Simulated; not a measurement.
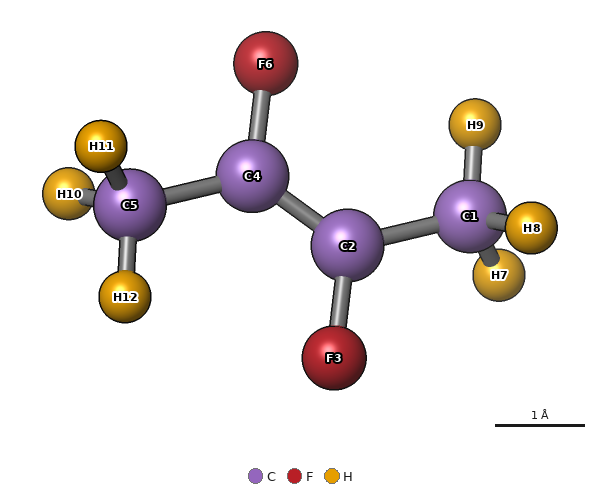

Fig. 1: The starting structure (ball-and-stick view, seen at a tilt; atoms are numbered from 1 in the order of the input). Bond lengths as drawn: C–C 1.33 to 1.48 Å, C–F 1.35 Å and C–H 1.09 Å.

# Molecular dynamics, with input and output: C4H6F2 (part 1 of 2)

System: C4H6F2, SMILES CC(F)=C(C)F.
Method: RKS PBE/6-31G*.

The geometry comes from this level: PBE0-D4/def2-TZVP. Figures and captions count atoms from 1; the log counts them from 0 in places.

The input
```yaml
crystal:
  periodic: [false, false, false]
  atoms:
    - {symbol: C, position_ang: [-0.846366, -0.845791, 1.551727]}
    - {symbol: C, position_ang: [-0.106358, -0.586309, 0.300895]}
    - {symbol: F, position_ang: [0.389462, -1.699027, -0.282006]}
    - {symbol: C, position_ang: [0.119150, 0.577132, -0.295270]}
    - {symbol: C, position_ang: [0.859219, 0.836627, -1.546066]}
    - {symbol: F, position_ang: [-0.376693, 1.689849, 0.287618]}
    - {symbol: H, position_ang: [-0.196726, -1.330134, 2.286338]}
    - {symbol: H, position_ang: [-1.691649, -1.513930, 1.363701]}
    - {symbol: H, position_ang: [-1.220030, 0.086424, 1.971484]}
    - {symbol: H, position_ang: [1.704787, 1.504378, -1.357932]}
    - {symbol: H, position_ang: [0.209727, 1.321415, -2.280511]}
    - {symbol: H, position_ang: [1.232478, -0.095635, -1.966077]}
basis:
  gaussian: {orbitals: "6-31G*"}
hamiltonian: {xc: {name: PBE}}
md: {timestep: 0.5 fs, n_steps: 30, ensemble: nvt_langevin, temperature: 700, initial_velocities: maxwell_boltzmann, friction: 0.01, seed: 299}
```

Run as:
```bash
dft run in.yaml --threads 4 --pin off --events-out ev --progress --plain --max-ram 10444MiB
```

The program's output
```
Functional definition: PBE
  name "PBE"
  cite "Perdew, Burke & Ernzerhof, Phys. Rev. Lett. 77, 3865 (1996) doi:10.1103/PhysRevLett.77.3865"
  parent pbe
  parameter kappa = 0.804
  parameter beta = 0.06672455060314922
  exchange = pbe_x(kappa = kappa, mu = beta*pi^2/3)
  correlation = pbe_c(beta = beta)
1180 factors; their error is unknown
mean field evaluation 1: about -9660.2027 eV, gradient 5.8e1 eV
mean field evaluation 2: about -9655.7841 eV, gradient 6.9e1 eV
mean field evaluation 4: about -9667.9771 eV, gradient 4.2e0 eV
mean field evaluation 8: about -9668.0032 eV, gradient 1.5e-2 eV
mean field evaluation 16: about -9667.9145 eV, gradient 5.2e-5 eV
mean field -9667.91451825 eV, -355.2893053978 hartree, gradient 5.2e-5 eV, S^2 0.000000; 0 other end points of the search recorded, 0 dependent functions left out
the calculation of the forces begins
reference -9667.91453872 eV, -355.2893061500 hartree; 24, 24 occupied and 78, 78 virtual orbitals, 1180 factors
md step     0: t =     0.00 fs  T =   641.7 K  F+E_penalty+E_count = -9667.91451825 eV  E_kin = 0.995302 eV  (27 SCF iters)
these checks for a lower state are left out or cut short: starts, cluster_reference, orbital_swaps, neighbouring_geometries, increment
1180 factors; their error is unknown
mean field -9667.91231322 eV, -355.2892243646 hartree, gradient 2.5e-5 eV, S^2 0.000000; 0 other end points of the search recorded, 0 dependent functions left out
the calculation of the forces begins
reference -9667.91233375 eV, -355.2892251190 hartree; 24, 24 occupied and 78, 78 virtual orbitals, 1180 factors
md step     1: t =     0.50 fs  T =   640.3 K  F+E_penalty+E_count = -9667.91231322 eV  E_kin = 0.993186 eV  (32 SCF iters)
[... from here on the SCF iterations and repeated set-up lines of each step are left out, up to the last step ...]
md step     2: t =     1.00 fs  T =   600.6 K  F+E_penalty+E_count = -9667.87962453 eV  E_kin = 0.931596 eV  (32 SCF iters)
md step     3: t =     1.50 fs  T =   533.6 K  F+E_penalty+E_count = -9667.82402381 eV  E_kin = 0.827663 eV  (32 SCF iters)
md step     4: t =     2.00 fs  T =   523.7 K  F+E_penalty+E_count = -9667.75810883 eV  E_kin = 0.812258 eV  (31 SCF iters)
md step     5: t =     2.50 fs  T =   475.2 K  F+E_penalty+E_count = -9667.68844407 eV  E_kin = 0.737139 eV  (31 SCF iters)
md step     6: t =     3.00 fs  T =   424.6 K  F+E_penalty+E_count = -9667.61931508 eV  E_kin = 0.658578 eV  (32 SCF iters)
md step     7: t =     3.50 fs  T =   418.9 K  F+E_penalty+E_count = -9667.55458070 eV  E_kin = 0.649742 eV  (32 SCF iters)
md step     8: t =     4.00 fs  T =   396.6 K  F+E_penalty+E_count = -9667.49531498 eV  E_kin = 0.615218 eV  (32 SCF iters)
md step     9: t =     4.50 fs  T =   360.8 K  F+E_penalty+E_count = -9667.44597082 eV  E_kin = 0.559678 eV  (32 SCF iters)
md step    10: t =     5.00 fs  T =   344.7 K  F+E_penalty+E_count = -9667.41002214 eV  E_kin = 0.534719 eV  (32 SCF iters)
md step    11: t =     5.50 fs  T =   323.6 K  F+E_penalty+E_count = -9667.38749799 eV  E_kin = 0.501894 eV  (32 SCF iters)
md step    12: t =     6.00 fs  T =   327.9 K  F+E_penalty+E_count = -9667.38305512 eV  E_kin = 0.508631 eV  (32 SCF iters)
md step    13: t =     6.50 fs  T =   344.4 K  F+E_penalty+E_count = -9667.39485584 eV  E_kin = 0.534230 eV  (32 SCF iters)
md step    14: t =     7.00 fs  T =   331.7 K  F+E_penalty+E_count = -9667.41206367 eV  E_kin = 0.514508 eV  (32 SCF iters)
md step    15: t =     7.50 fs  T =   352.3 K  F+E_penalty+E_count = -9667.42974534 eV  E_kin = 0.546401 eV  (32 SCF iters)
md step    16: t =     8.00 fs  T =   390.6 K  F+E_penalty+E_count = -9667.44895585 eV  E_kin = 0.605914 eV  (32 SCF iters)
md step    17: t =     8.50 fs  T =   388.7 K  F+E_penalty+E_count = -9667.46981662 eV  E_kin = 0.602880 eV  (29 SCF iters)
md step    18: t =     9.00 fs  T =   429.6 K  F+E_penalty+E_count = -9667.49708973 eV  E_kin = 0.666381 eV  (32 SCF iters)
md step    19: t =     9.50 fs  T =   450.3 K  F+E_penalty+E_count = -9667.53416706 eV  E_kin = 0.698544 eV  (32 SCF iters)
md step    20: t =    10.00 fs  T =   492.4 K  F+E_penalty+E_count = -9667.58074763 eV  E_kin = 0.763772 eV  (32 SCF iters)
md step    21: t =    10.50 fs  T =   507.7 K  F+E_penalty+E_count = -9667.63221087 eV  E_kin = 0.787483 eV  (32 SCF iters)
md step    22: t =    11.00 fs  T =   527.1 K  F+E_penalty+E_count = -9667.67893903 eV  E_kin = 0.817532 eV  (32 SCF iters)
md step    23: t =    11.50 fs  T =   530.2 K  F+E_penalty+E_count = -9667.71229464 eV  E_kin = 0.822357 eV  (32 SCF iters)
md step    24: t =    12.00 fs  T =   535.0 K  F+E_penalty+E_count = -9667.72608663 eV  E_kin = 0.829848 eV  (32 SCF iters)
md step    25: t =    12.50 fs  T =   541.0 K  F+E_penalty+E_count = -9667.71876037 eV  E_kin = 0.839156 eV  (32 SCF iters)
md step    26: t =    13.00 fs  T =   507.7 K  F+E_penalty+E_count = -9667.68978004 eV  E_kin = 0.787490 eV  (33 SCF iters)
md step    27: t =    13.50 fs  T =   484.8 K  F+E_penalty+E_count = -9667.64389460 eV  E_kin = 0.751911 eV  (33 SCF iters)
md step    28: t =    14.00 fs  T =   466.4 K  F+E_penalty+E_count = -9667.59095784 eV  E_kin = 0.723464 eV  (33 SCF iters)
md step    29: t =    14.50 fs  T =   459.8 K  F+E_penalty+E_count = -9667.54413772 eV  E_kin = 0.713211 eV  (33 SCF iters)
these checks for a lower state are left out or cut short: starts, cluster_reference, orbital_swaps, neighbouring_geometries, increment
1180 factors; their error is unknown
mean field -9667.51233608 eV, -355.2745254758 hartree, gradient 1.0e-5 eV, S^2 0.000000; 0 other end points of the search recorded, 0 dependent functions left out
the calculation of the forces begins
reference -9667.51235692 eV, -355.2745262414 hartree; 24, 24 occupied and 78, 78 virtual orbitals, 1180 factors
1180 factors; their error is unknown
mean field evaluation 256: about -9656.3684 eV, gradient 6.5e1 eV
mean field -9667.51233608 eV, -355.2745254758 hartree, gradient 9.9e-6 eV, S^2 0.000000; 1 other end points of the search recorded, 0 dependent functions left out
the calculation of the forces begins
reference -9667.51235692 eV, -355.2745262414 hartree; 24, 24 occupied and 78, 78 virtual orbitals, 1180 factors
md step    30: t =    15.00 fs  T =   420.3 K  F+E_penalty+E_count = -9667.51233608 eV  E_kin = 0.652006 eV  (51 SCF iters)
```

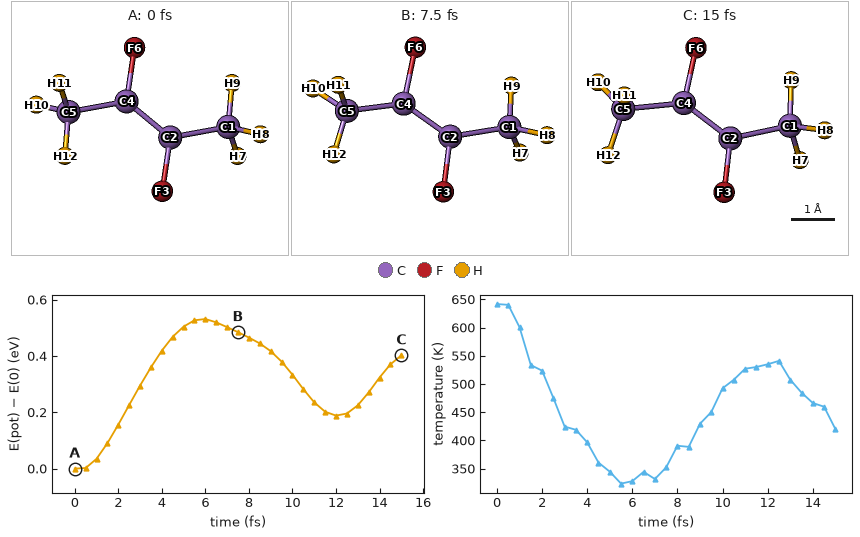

Fig. 2: Frames of the molecular dynamics (ball-and-stick, seen at a tilt) above the curves, on which the letters mark them. The trajectory kept here has 31 frames over 15 fs. The temperature starts at 642 K, ranges from 324 to 642 K and averages 468 K over the second half. The potential energy ends 0.402 eV above its first value. After an unweighted best fit of the last frame on the first, the root-mean-square displacement is 0.24 Å, and H12 has moved furthest (0.44 Å).

```
Total energy: -9667.51235692 eV, -355.2745262414 hartree
Atom 0 at    -0.797774    -0.795265     1.635783 Å, force     0.243213    -0.725847    -0.757947 eV/Å
Atom 1 at    -0.076156    -0.590283     0.294315 Å, force    -0.225828     0.499278     0.099134 eV/Å
Atom 2 at     0.315416    -1.742156    -0.307333 Å, force     0.207911    -0.281862    -0.086678 eV/Å
Atom 3 at     0.222879     0.583548    -0.335442 Å, force    -0.696721    -0.340659     0.723162 eV/Å
Atom 4 at     0.912323     0.943828    -1.645249 Å, force    -1.026711    -1.296347     0.020383 eV/Å
Atom 5 at    -0.304475     1.693356     0.316576 Å, force     0.390019    -0.087467    -0.391873 eV/Å
Atom 6 at    -0.110515    -1.428096     2.311410 Å, force    -0.858390     1.150312    -0.455802 eV/Å
Atom 7 at    -1.748330    -1.402330     1.515017 Å, force     0.767710     0.329562    -0.152671 eV/Å
Atom 8 at    -1.128520     0.197726     2.006055 Å, force     0.535365    -0.413966     0.342178 eV/Å
Atom 9 at     1.427453     1.895647    -1.393352 Å, force    -0.251406    -0.074296    -0.833379 eV/Å
Atom 10 at     0.080029     0.968052    -2.478865 Å, force     1.630356     0.531715     1.154752 eV/Å
Atom 11 at     1.673263     0.155849    -1.948130 Å, force    -0.715518     0.709576     0.338741 eV/Å
Dipole moment:     0.024619    -0.003205    -0.038287 e Å
```

Trajectory as extended XYZ (Å, eV, eV/Å), 17 of the 31 frames kept, from step=0 to step=30
```
12
Properties=species:S:1:pos:R:3:forces:R:3 step=0 time_fs=0.0 energy=-9667.91452 temperature=641.7
C    -0.8464   -0.8458    1.5517   -0.0081   0.0497   0.0030
C    -0.1064   -0.5863    0.3009   -0.1792  -0.4251   0.3749
F     0.3895   -1.6990   -0.2820    0.3027  -0.6991  -0.3517
C     0.1192    0.5771   -0.2953    0.1792   0.4252  -0.3750
C     0.8592    0.8366   -1.5461    0.0079  -0.0497  -0.0030
F    -0.3767    1.6898    0.2876   -0.3026   0.6991   0.3518
H    -0.1967   -1.3301    2.2863    0.1859  -0.1799   0.2871
H    -1.6916   -1.5139    1.3637   -0.3026  -0.2399  -0.0143
H    -1.2200    0.0864    1.9715   -0.1395   0.3146   0.1635
H     1.7048    1.5044   -1.3579    0.3027   0.2398   0.0143
H     0.2097    1.3214   -2.2805   -0.1858   0.1800  -0.2870
H     1.2325   -0.0956   -1.9661    0.1395  -0.3146  -0.1636
12
Properties=species:S:1:pos:R:3:forces:R:3 step=2 time_fs=1.0 energy=-9667.87962 temperature=600.6
C    -0.8473   -0.8488    1.5512    0.5351   0.1989   0.8821
C    -0.1135   -0.5840    0.2995    0.0064  -0.7573   0.2315
F     0.3824   -1.7033   -0.2825    0.2387  -0.5857  -0.3107
C     0.1314    0.5732   -0.3039   -0.2720   0.7055   0.1972
C     0.8603    0.8398   -1.5438   -0.5730  -0.0517  -1.4795
F    -0.3729    1.6898    0.2905   -0.1312   0.4492   0.1529
H    -0.1945   -1.3221    2.3227   -0.0450  -0.0129  -0.3403
H    -1.6905   -1.5197    1.4025   -0.4653  -0.2666  -0.1407
H    -1.1841    0.0881    2.0024   -0.2704   0.2228  -0.0462
H     1.6624    1.5466   -1.3959    0.7904   0.4396   0.2816
H     0.2031    1.3444   -2.3140    0.2267  -0.4605   0.4767
H     1.2608   -0.0883   -1.9874   -0.0404   0.1187   0.0953
12
Properties=species:S:1:pos:R:3:forces:R:3 step=4 time_fs=2.0 energy=-9667.75811 temperature=523.7
C    -0.8486   -0.8516    1.5518    0.8717   0.4334   1.5993
C    -0.1186   -0.5812    0.2983    0.1576  -1.0790   0.1252
F     0.3760   -1.7084   -0.2833    0.1692  -0.4374  -0.2595
C     0.1436    0.5704   -0.3127   -0.7156   0.8661   0.8003
C     0.8609    0.8418   -1.5420   -0.6945   0.1171  -2.5804
F    -0.3692    1.6901    0.2925    0.0246   0.2407  -0.0290
H    -0.1935   -1.3130    2.3566   -0.2004   0.0644  -0.8561
H    -1.6926   -1.5269    1.4349   -0.4889  -0.1829  -0.2127
H    -1.1485    0.0939    2.0323   -0.3821   0.0174  -0.2978
H     1.6243    1.5907   -1.4279    0.9937   0.4569   0.4486
H     0.1953    1.3605   -2.3403    0.4410  -0.8989   0.9611
H     1.2882   -0.0776   -2.0065   -0.1765   0.4021   0.3011
12
Properties=species:S:1:pos:R:3:forces:R:3 step=6 time_fs=3.0 energy=-9667.61931 temperature=424.6
C    -0.8496   -0.8547    1.5528    0.9728   0.5877   2.1237
C    -0.1216   -0.5774    0.2975    0.2705  -1.3943   0.0392
F     0.3698   -1.7125   -0.2845    0.1151  -0.3032  -0.2162
C     0.1558    0.5681   -0.3223   -1.1274   1.0060   1.4015
C     0.8616    0.8449   -1.5428   -0.3368   0.6558  -3.2229
F    -0.3653    1.6907    0.2946    0.1718   0.0507  -0.2098
H    -0.1929   -1.3026    2.3861   -0.2851   0.0704  -1.2475
H    -1.6975   -1.5407    1.4617   -0.3135   0.0540  -0.2497
H    -1.1163    0.0991    2.0579   -0.5079  -0.1875  -0.5287
H     1.5981    1.6406   -1.4518    0.7706   0.1001   0.5169
H     0.1878    1.3694   -2.3566    0.5202  -1.1460   1.1861
H     1.3163   -0.0602   -2.0209   -0.2503   0.5063   0.4075
```

Run time: a run of the calculation behind this (12 atoms in its input) took 34 s of wall time on 4 threads of Arm Neoverse V1. The host was shared, and the program was a development build.
